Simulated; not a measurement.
Consider HfS2 (layers cut from the bulk crystal).

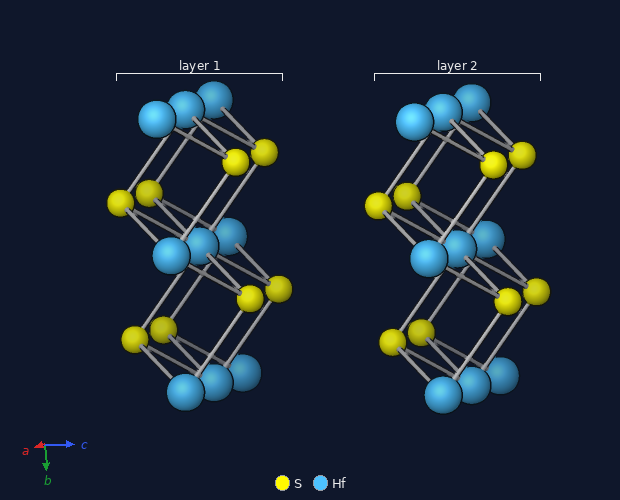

The structure (sulfur yellow, hafnium blue). 2×2×1 cells are drawn. Some periodic images of atoms are drawn too.

The cell holds 6 atoms: 4 S and 2 Hf. Cell: a = 3.616 Å, b = 3.616 Å, c = 40.600 Å, α = 90.0°, β = 90.0°, γ = 120.0°. It derives from HfS2. Regions: layer 1, 3 atoms (2 S and 1 Hf); layer 2, 3 atoms (2 S and 1 Hf). Vacuum lies along c.

```xyz
6
Lattice="3.6161 0.0000 0.0000 -1.8080 3.1316 0.0000 0.0000 0.0000 40.6000" Properties=species:S:1:pos:R:3
S     0.0000    2.0877   15.9512
Hf    0.0000    0.0000   17.4067
S     1.8080    1.0439   18.8593
S     0.0000    2.0877   21.7407
Hf    0.0000    0.0000   23.1933
S     1.8080    1.0439   24.6488
```

The structure was relaxed with PBE-D3(BJ). At the settings of the band run the largest force is still 0.08 eV/Å. The runs that relaxed it are not among those shown. Spin-orbit coupling is left out unless a run names it.

Gaps computed with an electronic-structure code without a self-energy: PBE 1.14 eV and PBE+SOC 1.07 eV.

What gap should G0W0 on PBE give (6×6×1 mesh, 369 empty bands, screening to 50 eV, PAW set soft_1 files)?

About 2.05 eV: on its mesh the run moves the gap from 1.14 eV by +0.91 eV. Spin-orbit coupling is not in that value; its −0.06 eV at the PBE level would bring it to about 1.98 eV. Bands and cutoff are finite, so the gap is not at the basis limit. The miss can reach some tenths of an eV and take either sign; the mesh is an error of its own. The mesh in the plane is coarse for a sheet; gap and any exciton binding can still move on denser ones. The many-body steps are scalar-relativistic: spin-orbit coupling is not in them.

What the underlying runs cost (HfS2, 6 atoms, k-mesh 6×6×1, cutoff 420 eV), all on 4 threads of Arm Neoverse V2, shared host:

| run | level | empty bands | screening cutoff | frequencies | wall time |
| --- | --- | --- | --- | --- | --- |
| SCF and bands | PBE | – | – | – | 6.3 s |
| G0W0 | PBE | 369 | 50 eV | contour deformation | 2.3 min |
| SCF and bands | PBE, spin-orbit | – | – | – | 31 s |

[Paths, hosts, dates, memory and timing lines, banners, echoed tables and standing remarks are left out of the program output.]

[Logs are printed without paths, hosts, clocks, repeated set-up lines and the standing remarks that a program may print on its own settings, such as how far it seeks lower states.]

[Runs of the session that timed out or met a known fault of the program may be left out.]

[Cells called generated may have been cut or substituted from an entry of the Crystallography Open Database or the Materials Project.]

[Hosts, paths, dates, database ids (printed as entryN), source tags and the programs' standing remarks are cut or masked in the printed files.]
